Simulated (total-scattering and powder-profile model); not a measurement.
# V₆O₁₃: the same powder, randomly packed and textured

V₆O₁₃ in the monoclinic space group C2/m, with a = 11.922 Å, b = 3.680 Å, c = 10.138 Å and β = 100.9°. The lines were simulated for Co Kα₁ and Kα₂ radiation, once for crystallites that point in all directions alike and once for a sample with a preferred orientation. Lines that stand closer than their width are drawn as one, and each pattern is scaled to its own strongest.

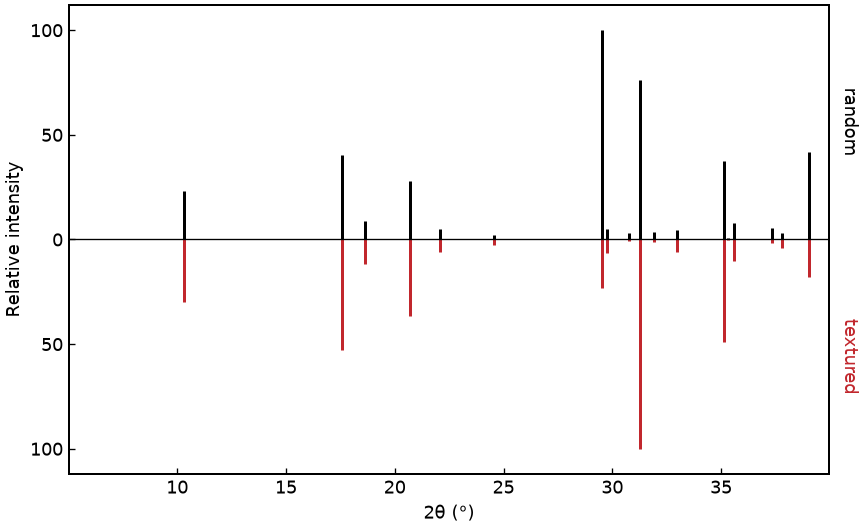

The clearest sign is the peak at 29.5°, (110): 100 % of the strongest in the random powder, 23 % in the textured one. The texture follows the March–Dollase function with parameter 1.5, over 1: crystallites lie mostly with (010) planes standing on the sample's surface, as needles do, and reflections of planes near to (010) lose.
